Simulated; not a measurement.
# Infrared lines of TlBr

TlBr in the cubic space group Pm3̄m; a = 4.053 Å. Zone-centre modes computed with PBE by density-functional perturbation theory on 4 × 4 × 4 wavevectors (a plane-wave cutoff of 420 eV and 8 × 8 × 8 k-points), at the computed lattice constants. Each line is drawn with a width of 4 cm⁻¹, chosen for the plot; the lines are those of transverse modes, and the longitudinal ones of polar modes lie higher.

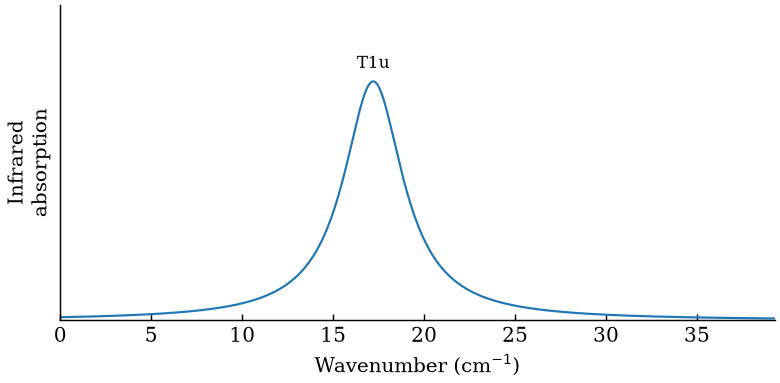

With two atoms in the primitive cell there are 3 optical modes. The two transverse ones lie at 17.2 cm⁻¹; the longitudinal one is lifted by its electric field. So soft a polar mode, at 17 cm⁻¹, depends strongly on volume and functional: the crystal is close to becoming ferroelectric. The vibrations raise the dielectric constant from 5.70 (electrons alone) to 189.3. By the Lyddane–Sachs–Teller relation the longitudinal partner of the single infrared mode then lies at 99 cm⁻¹. Away from the zone centre this structure has imaginary frequencies with PBE, so it isn't stable at this level.

The lowest polar modes of TlBr at the zone centre depend strongly on volume, functional and k-points, so their values here are no measure of the real ones.

Cost of the run (DFPT phonons, PBE, TlBr, 2 atoms, k-mesh 8×8×8, cutoff 420 eV, q-mesh 4×4×4): 4.4 min of wall time on 2 threads of Arm Neoverse V1, shared host.
